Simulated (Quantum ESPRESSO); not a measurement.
## CrB2: which magnetic order is lowest

Wanted: the moments of CrB2 and the energy of each order that was tried.

Calculated with Quantum ESPRESSO 7.5; PBE; plane waves with GBRV 1.5 PBE potentials, no spin-orbit coupling.

## (1) Starting point

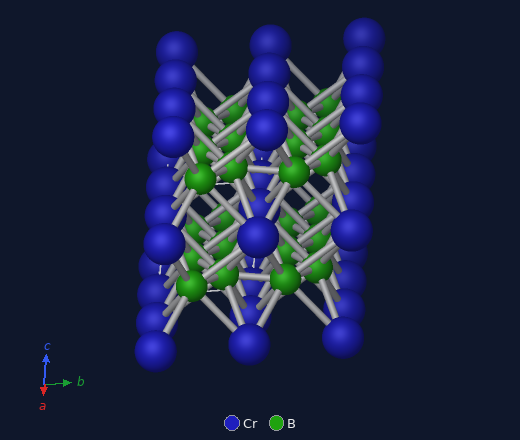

The cell as given, slightly off an axis (chromium blue, boron green). 3×2×2 cells are drawn. Some periodic images of atoms are drawn too.

The cell comes from the Crystallography Open Database.

## (2) Run 1 (ferro +)

The signs are those of the starting moments on the seeded atoms, the atoms that are given a moment.

pw.in reads:

```
&CONTROL
  calculation = 'scf'
  prefix = 'pwscf'
  outdir = './tmp'
  pseudo_dir = './pseudo'
  disk_io = 'nowf'
/
&SYSTEM
  ibrav = 0
  nat = 3
  ntyp = 2
  ecutwfc = 40
  ecutrho = 280
  nbnd = 18
  occupations = 'smearing'
  smearing = 'fd'
  degauss = 0.00734986
  nspin = 2
  starting_magnetization(1) = 0.1786
  starting_magnetization(2) = 0
/
&ELECTRONS
  conv_thr = 6d-09
  electron_maxstep = 150
  mixing_beta = 0.3
/
ATOMIC_SPECIES
Cr     51.9961 cr_pbe_v1.5.uspp.F.UPF
B      10.8100 b_pbe_v1.4.uspp.F.UPF
CELL_PARAMETERS angstrom
   2.9700000000    0.0000000000    0.0000000000
  -1.4850000000    2.5720954492    0.0000000000
   0.0000000000    0.0000000000    3.0700000000
ATOMIC_POSITIONS crystal
Cr      0.0000000000    0.0000000000    0.0000000000
B       0.3333333333    0.6666666667    0.5000000000
B       0.6666666667    0.3333333333    0.5000000000
K_POINTS automatic
10 10 10 0 0 0
```

Command:

```sh
> OMP_NUM_THREADS=1 mpirun -n 2 pw.x -nk 2 -in pw.in > pw.out
```

The program printed:

```text
Program PWSCF v.7.5 starts

     Message from routine setup:
     using ibrav=0 with symmetry is DISCOURAGED, use correct ibrav instead

     K-points division:     npool     =       2
     Subspace diagonalization in iterative solution of the eigenvalue problem:

     G-vector sticks info
     --------------------
     sticks:   dense  smooth     PW     G-vecs:    dense   smooth      PW
     Sum         595     349    109                12505     5399    1009

     Using Slab Decomposition

     bravais-lattice index     =            0
     lattice parameter (alat)  =       5.6125  a.u.
     unit-cell volume          =     158.2627 (a.u.)^3
     number of atoms/cell      =            3
     number of atomic types    =            2
     number of electrons       =        20.00
     number of Kohn-Sham states=           18
     kinetic-energy cutoff     =      40.0000  Ry
     charge density cutoff     =     280.0000  Ry
     scf convergence threshold =      6.0E-09
     mixing beta               =       0.3000
     number of iterations used =            8  plain     mixing
     Exchange-correlation=  SLA  PW   PBX  PBC
                           (   1   4   3   4   0   0   0)

     celldm(1)=   5.612487  celldm(2)=   0.000000  celldm(3)=   0.000000
     celldm(4)=   0.000000  celldm(5)=   0.000000  celldm(6)=   0.000000

     crystal axes: (cart. coord. in units of alat)
               a(1) = (   1.000000   0.000000   0.000000 )
               a(2) = (  -0.500000   0.866025   0.000000 )
               a(3) = (   0.000000   0.000000   1.033670 )

     reciprocal axes: (cart. coord. in units 2 pi/alat)
               b(1) = (  1.000000  0.577350 -0.000000 )
               b(2) = (  0.000000  1.154701  0.000000 )
               b(3) = (  0.000000 -0.000000  0.967427 )

     PseudoPot. # 1 for Cr read from file:
     cr_pbe_v1.5.uspp.F.UPF
     Pseudo is Ultrasoft + core correction, Zval = 14.0
     Generated by new atomic code, or converted to UPF format
     Using radial grid of  857 points,  6 beta functions with:
                l(1) =   0
                l(2) =   0
                l(3) =   1
                l(4) =   1
                l(5) =   2
                l(6) =   2
     Q(r) pseudized with  8 coefficients,  rinner =    0.950   0.950   0.950
                                                       0.950   0.950

     PseudoPot. # 2 for B  read from file:
     b_pbe_v1.4.uspp.F.UPF
     Pseudo is Ultrasoft + core correction, Zval =  3.0
     Generated by new atomic code, or converted to UPF format
     Using radial grid of  781 points,  4 beta functions with:
                l(1) =   0
                l(2) =   0
                l(3) =   1
                l(4) =   1
     Q(r) pseudized with  8 coefficients,  rinner =    1.100   1.100   1.100

     atomic species   valence    mass     pseudopotential
     Cr               14.00    51.99610     Cr( 1.00)
     B                 3.00    10.81000     B ( 1.00)

     Starting magnetic structure
     atomic species   magnetization
     Cr              0.179
     B               0.000

     24 Sym. Ops., with inversion, found

   Cartesian axes

     site n.     atom                  positions (alat units)
         1        Cr     tau(   1) = (   0.0000000   0.0000000   0.0000000  )
         2        B      tau(   2) = (  -0.0000000   0.5773503   0.5168350  )
         3        B      tau(   3) = (   0.5000000   0.2886751   0.5168350  )

     number of k points=    84  Fermi-Dirac smearing, width (Ry)=  0.0073
                       cart. coord. in units 2pi/alat
        k(    1) = (   0.0000000   0.0000000   0.0000000), wk =   0.0010000
        k(    2) = (   0.0000000   0.0000000   0.0967427), wk =   0.0020000
        k(    3) = (   0.0000000   0.0000000   0.1934853), wk =   0.0020000
        k(    4) = (   0.0000000   0.0000000   0.2902280), wk =   0.0020000
        k(    5) = (   0.0000000   0.0000000   0.3869707), wk =   0.0020000
        [... 79 further k-points ...]

     Dense  grid:    12505 G-vectors     FFT dimensions: (  30,  30,  32)

     Smooth grid:     5399 G-vectors     FFT dimensions: (  24,  24,  24)

     Check: negative core charge=   -0.000006
     Generating pointlists ...
     new r_m :   0.3196 (alat units)  1.7940 (a.u.) for type    1
     new r_m :   0.2382 (alat units)  1.3367 (a.u.) for type    2

     Initial potential from superposition of free atoms

     starting charge      18.9994, renormalised to      20.0000

     negative rho (up, down):  1.080E-03 7.474E-04
     Starting wfcs are   18 randomized atomic wfcs

     Self-consistent Calculation

     iteration #  1     ecut=    40.00 Ry     beta= 0.30
     Davidson diagonalization with overlap
     ethr =  1.00E-02,  avg # of iterations =  4.1

     negative rho (up, down):  1.212E-03 1.104E-03

     total energy              =    -187.24001399 Ry
     estimated scf accuracy    <       3.93162463 Ry

     total magnetization       =     0.69 Bohr mag/cell
     absolute magnetization    =     0.77 Bohr mag/cell

     iteration #  2     ecut=    40.00 Ry     beta= 0.30
     Davidson diagonalization with overlap
     ethr =  1.00E-02,  avg # of iterations =  2.3

     negative rho (up, down):  8.698E-04 1.079E-03

     total energy              =    -188.03030486 Ry
     estimated scf accuracy    <       2.00420035 Ry

     total magnetization       =     1.57 Bohr mag/cell
     absolute magnetization    =     1.89 Bohr mag/cell

     iteration #  3     ecut=    40.00 Ry     beta= 0.30
     Davidson diagonalization with overlap
     ethr =  1.00E-02,  avg # of iterations =  1.0

     negative rho (up, down):  6.208E-04 1.275E-03

     total energy              =    -188.34576173 Ry
     estimated scf accuracy    <       0.04766816 Ry

     total magnetization       =     1.53 Bohr mag/cell
     absolute magnetization    =     1.65 Bohr mag/cell

     [... further iterations left out ...]

     iteration # 11     ecut=    40.00 Ry     beta= 0.30
     Davidson diagonalization with overlap
     ethr =  8.61E-08,  avg # of iterations =  1.8

     negative rho (up, down):  2.879E-04 1.440E-03

     total energy              =    -188.35773171 Ry
     estimated scf accuracy    <       0.00000585 Ry

     total magnetization       =     1.30 Bohr mag/cell
     absolute magnetization    =     1.40 Bohr mag/cell

     iteration # 12     ecut=    40.00 Ry     beta= 0.30
     Davidson diagonalization with overlap
     ethr =  2.93E-08,  avg # of iterations =  1.7

     negative rho (up, down):  2.867E-04 1.441E-03

     total energy              =    -188.35773879 Ry
     estimated scf accuracy    <       0.00000003 Ry

     total magnetization       =     1.28 Bohr mag/cell
     absolute magnetization    =     1.39 Bohr mag/cell

     iteration # 13     ecut=    40.00 Ry     beta= 0.30
     Davidson diagonalization with overlap
     ethr =  1.47E-10,  avg # of iterations =  3.0

     negative rho (up, down):  2.864E-04 1.442E-03

     total energy              =    -188.35773888 Ry
     estimated scf accuracy    <       0.00000001 Ry

     total magnetization       =     1.29 Bohr mag/cell
     absolute magnetization    =     1.39 Bohr mag/cell

     iteration # 14     ecut=    40.00 Ry     beta= 0.30
     Davidson diagonalization with overlap
     ethr =  6.00E-11,  avg # of iterations =  2.0

     negative rho (up, down):  2.863E-04 1.442E-03

     Magnetic moment per site  (integrated on atomic sphere of radius R)
     atom   1 (R=0.320)  charge= 11.8108  magn=  1.2236
     atom   2 (R=0.238)  charge=  1.3351  magn= -0.0145
     atom   3 (R=0.238)  charge=  1.3351  magn= -0.0145

     End of self-consistent calculation

     Number of k-points >= 100: set verbosity='high' to print the bands.

     the Fermi energy is    16.4723 ev

!    total energy              =    -188.35773890 Ry
     estimated scf accuracy    <          2.5E-09 Ry
     smearing contrib. (-TS)   =      -0.00497061 Ry
     internal energy E=F+TS    =    -188.35276828 Ry

     The total energy is F=E-TS. E is the sum of the following terms:
     one-electron contribution =     -69.31014365 Ry
     hartree contribution      =      45.93187336 Ry
     xc contribution           =     -28.60851402 Ry
     ewald contribution        =    -136.36598398 Ry

     total magnetization       =     1.29 Bohr mag/cell
     absolute magnetization    =     1.39 Bohr mag/cell

     convergence has been achieved in  14 iterations

=------------------------------------------------------------------------------=
   JOB DONE.
=------------------------------------------------------------------------------=
```

Elapsed: 16 s, on 2 MPI ranks of Arm Neoverse V2, shared host; peak memory 0.17 GiB.

Spin moment in the atom's sphere by atom:

```
atom  spin moment in the atom's sphere (μB)
 Cr1                                   1.22
  B2                                  -0.01
  B3                                  -0.01
```

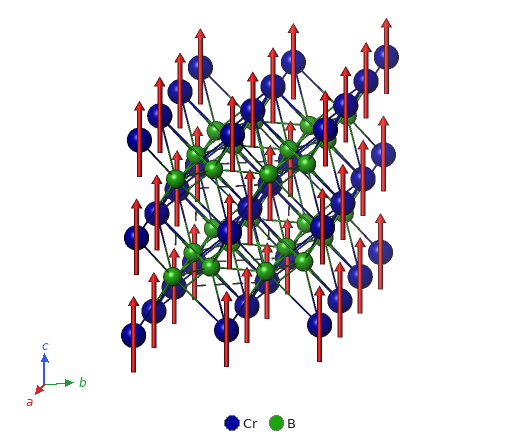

Spin moment in the atom's sphere as arrows, the longest 1.22 μB. Up and down stand for the sign. Arrows give size and sign along the axis of quantisation, drawn up and down the page. 3×2×2 cells are drawn. Some periodic images of atoms are drawn too.

Numbers from this step:

```
smearing term TS       : 0.06763 eV
magnetization          : 1.286 μB
absolute magnetization : 1.388 μB
final state            : ferromagnetic
```

## (3) Run 2, typed as antiferro q=(0,1/2,0) +−

This order needs a doubled cell of 6 atoms. The wavevector q is in fractions of the reciprocal vectors of the crystal's primitive cell, as the cells of these inputs are built from it; moments change sign between cells as cos(2π q·R).

pw.in reads:

```
&CONTROL
  calculation = 'scf'
  prefix = 'pwscf'
  outdir = './tmp'
  pseudo_dir = './pseudo'
  disk_io = 'nowf'
/
&SYSTEM
  ibrav = 0
  nat = 6
  ntyp = 3
  ecutwfc = 40
  ecutrho = 280
  nbnd = 29
  occupations = 'smearing'
  smearing = 'fd'
  degauss = 0.00734986
  nspin = 2
  starting_magnetization(1) = 0.1786
  starting_magnetization(2) = -0.1786
  starting_magnetization(3) = 0
/
&ELECTRONS
  conv_thr = 1.2d-08
  electron_maxstep = 150
  mixing_beta = 0.3
/
ATOMIC_SPECIES
Cr1    51.9961 cr_pbe_v1.5.uspp.F.UPF
Cr2    51.9961 cr_pbe_v1.5.uspp.F.UPF
B      10.8100 b_pbe_v1.4.uspp.F.UPF
CELL_PARAMETERS angstrom
   2.9700000000    0.0000000000    0.0000000000
  -2.9700000000    5.1441908984    0.0000000000
   0.0000000000    0.0000000000    3.0700000000
ATOMIC_POSITIONS crystal
Cr1     0.0000000000    0.0000000000    0.0000000000
Cr2     0.0000000000    0.5000000000    0.0000000000
B       0.3333333333    0.3333333334    0.5000000000
B       0.3333333333    0.8333333333    0.5000000000
B       0.6666666667    0.1666666666    0.5000000000
B       0.6666666667    0.6666666666    0.5000000000
K_POINTS automatic
10 5 10 0 0 0
```

The program printed:

```text
[banner, memory and clock lines left out]
Program PWSCF v.7.5 starts

     Message from routine setup:
     using ibrav=0 with symmetry is DISCOURAGED, use correct ibrav instead

     bravais-lattice index     =            0
     lattice parameter (alat)  =       5.6125  a.u.
     unit-cell volume          =     316.5254 (a.u.)^3
     number of atoms/cell      =            6
     number of atomic types    =            3
     number of electrons       =        40.00
     number of Kohn-Sham states=           29
     kinetic-energy cutoff     =      40.0000  Ry
     charge density cutoff     =     280.0000  Ry
     scf convergence threshold =      1.2E-08
     mixing beta               =       0.3000
     number of iterations used =            8  plain     mixing
     Exchange-correlation=  SLA  PW   PBX  PBC
                           (   1   4   3   4   0   0   0)

     celldm(1)=   5.612487  celldm(2)=   0.000000  celldm(3)=   0.000000
     celldm(4)=   0.000000  celldm(5)=   0.000000  celldm(6)=   0.000000

     crystal axes: (cart. coord. in units of alat)
               a(1) = (   1.000000   0.000000   0.000000 )
               a(2) = (  -1.000000   1.732051   0.000000 )
               a(3) = (   0.000000   0.000000   1.033670 )

     reciprocal axes: (cart. coord. in units 2 pi/alat)
               b(1) = (  1.000000  0.577350 -0.000000 )
               b(2) = (  0.000000  0.577350  0.000000 )
               b(3) = (  0.000000 -0.000000  0.967427 )

     PseudoPot. # 1 for Cr read from file:
     cr_pbe_v1.5.uspp.F.UPF
     Pseudo is Ultrasoft + core correction, Zval = 14.0

     PseudoPot. # 2 for Cr read from file:
     cr_pbe_v1.5.uspp.F.UPF
     Pseudo is Ultrasoft + core correction, Zval = 14.0

     PseudoPot. # 3 for B  read from file:
     b_pbe_v1.4.uspp.F.UPF
     Pseudo is Ultrasoft + core correction, Zval =  3.0

     atomic species   valence    mass     pseudopotential
     Cr1              14.00    51.99610     Cr( 1.00)
     Cr2              14.00    51.99610     Cr( 1.00)
     B                 3.00    10.81000     B ( 1.00)

     Starting magnetic structure
     atomic species   magnetization
     Cr1             0.179
     Cr2            -0.179
     B               0.000

      8 Sym. Ops., with inversion, found

   Cartesian axes

     site n.     atom                  positions (alat units)
         1        Cr1    tau(   1) = (   0.0000000   0.0000000   0.0000000  )
         2        Cr2    tau(   2) = (  -0.5000000   0.8660254   0.0000000  )
         3        B      tau(   3) = (  -0.0000000   0.5773503   0.5168350  )
         4        B      tau(   4) = (  -0.5000000   1.4433757   0.5168350  )
         5        B      tau(   5) = (   0.5000000   0.2886751   0.5168350  )
         6        B      tau(   6) = (   0.0000000   1.1547005   0.5168350  )

     number of k points=   108  Fermi-Dirac smearing, width (Ry)=  0.0073

     Number of k-points >= 100: set verbosity='high' to print them.

     Dense  grid:    25033 G-vectors     FFT dimensions: (  30,  60,  32)

     Smooth grid:    10819 G-vectors     FFT dimensions: (  24,  45,  24)

     Check: negative core charge=   -0.000006
     Generating pointlists ...
     new r_m :   0.3196 (alat units)  1.7940 (a.u.) for type    1
     new r_m :   0.3196 (alat units)  1.7940 (a.u.) for type    2
     new r_m :   0.2382 (alat units)  1.3367 (a.u.) for type    3

     Initial potential from superposition of free atoms

     starting charge      37.9988, renormalised to      40.0000

     negative rho (up, down):  1.827E-03 1.827E-03
     Starting wfcs are   36 randomized atomic wfcs

     Self-consistent Calculation

     iteration #  1     ecut=    40.00 Ry     beta= 0.30
     Davidson diagonalization with overlap
     ethr =  1.00E-02,  avg # of iterations =  3.3

     negative rho (up, down):  2.316E-03 2.316E-03

     total energy              =    -374.50822431 Ry
     estimated scf accuracy    <       7.79728891 Ry

     total magnetization       =     0.00 Bohr mag/cell
     absolute magnetization    =     1.62 Bohr mag/cell

     iteration #  2     ecut=    40.00 Ry     beta= 0.30
     Davidson diagonalization with overlap
     ethr =  1.00E-02,  avg # of iterations =  3.7

     negative rho (up, down):  1.947E-03 1.947E-03

     total energy              =    -376.07571077 Ry
     estimated scf accuracy    <       3.86536976 Ry

     total magnetization       =     0.00 Bohr mag/cell
     absolute magnetization    =     3.61 Bohr mag/cell

     [... further iterations left out ...]

     iteration # 14     ecut=    40.00 Ry     beta= 0.30
     Davidson diagonalization with overlap
     ethr =  6.32E-10,  avg # of iterations =  2.1

     negative rho (up, down):  1.729E-03 1.729E-03

     total energy              =    -376.72074639 Ry
     estimated scf accuracy    <       0.00000002 Ry

     total magnetization       =     0.00 Bohr mag/cell
     absolute magnetization    =     2.98 Bohr mag/cell

     iteration # 15     ecut=    40.00 Ry     beta= 0.30
     Davidson diagonalization with overlap
     ethr =  6.00E-11,  avg # of iterations =  2.6

     negative rho (up, down):  1.729E-03 1.729E-03

     Magnetic moment per site  (integrated on atomic sphere of radius R)
     atom   1 (R=0.320)  charge= 11.8105  magn=  1.2823
     atom   2 (R=0.320)  charge= 11.8104  magn= -1.2822
     atom   3 (R=0.238)  charge=  1.3357  magn=  0.0078
     atom   4 (R=0.238)  charge=  1.3357  magn= -0.0078
     atom   5 (R=0.238)  charge=  1.3357  magn= -0.0078
     atom   6 (R=0.238)  charge=  1.3357  magn=  0.0078

     End of self-consistent calculation

     Number of k-points >= 100: set verbosity='high' to print the bands.

     the Fermi energy is    16.5311 ev

!    total energy              =    -376.72074642 Ry
     estimated scf accuracy    <          6.3E-09 Ry
     smearing contrib. (-TS)   =      -0.00759323 Ry
     internal energy E=F+TS    =    -376.71315319 Ry

     The total energy is F=E-TS. E is the sum of the following terms:
     one-electron contribution =    -138.60955794 Ry
     hartree contribution      =      91.85727465 Ry
     xc contribution           =     -57.22890194 Ry
     ewald contribution        =    -272.73196797 Ry

     total magnetization       =     0.00 Bohr mag/cell
     absolute magnetization    =     2.98 Bohr mag/cell

     convergence has been achieved in  15 iterations
```

It took 86 s on 2 MPI ranks; peak memory 0.31 GiB; 2.9 min of CPU time.

Spin moment in the atom's sphere by atom:

```
atom  spin moment in the atom's sphere (μB)
 Cr1                                   1.28
 Cr2                                  -1.28
  B3                                   0.01
  B4                                  -0.01
  B5                                  -0.01
  B6                                   0.01
```

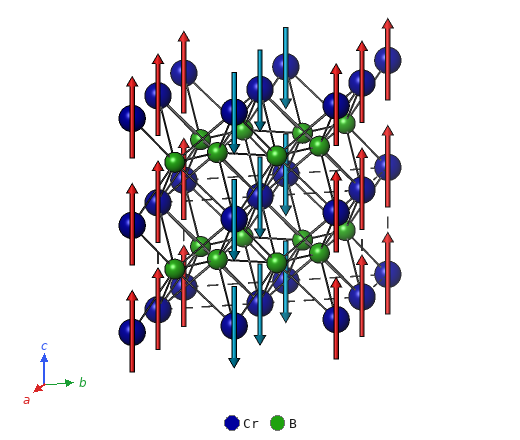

Spin moment in the atom's sphere as arrows, the longest 1.28 μB. Up and down stand for the sign. Arrows give size and sign along the axis of quantisation, drawn up and down the page. The two directions have two colours. 2×1×2 cells are drawn. Some periodic images of atoms are drawn too.

Numbers from this step:

| Quantity | Value |
| --- | --- |
| smearing term TS | 0.1033 eV |
| magnetization | 0 μB |
| absolute magnetization | 2.978 μB |
| final state | antiferromagnetic |

(Continued in part 2 of 2.)

[Logs and program files are shortened in this print: banners, set-up blocks, solver, clock and traceback lines can be left out without a mark of their own.]

[Logs are printed without paths, hosts, clocks, repeated set-up lines and the standing remarks that a program may print on its own settings, such as how far it seeks lower states.]

[Hosts, paths, dates, database ids (printed as entryN), source tags and the programs' standing remarks are cut or masked in the printed files.]

[Where a cell is said to come from a database of computed structures, the database is the Materials Project.]
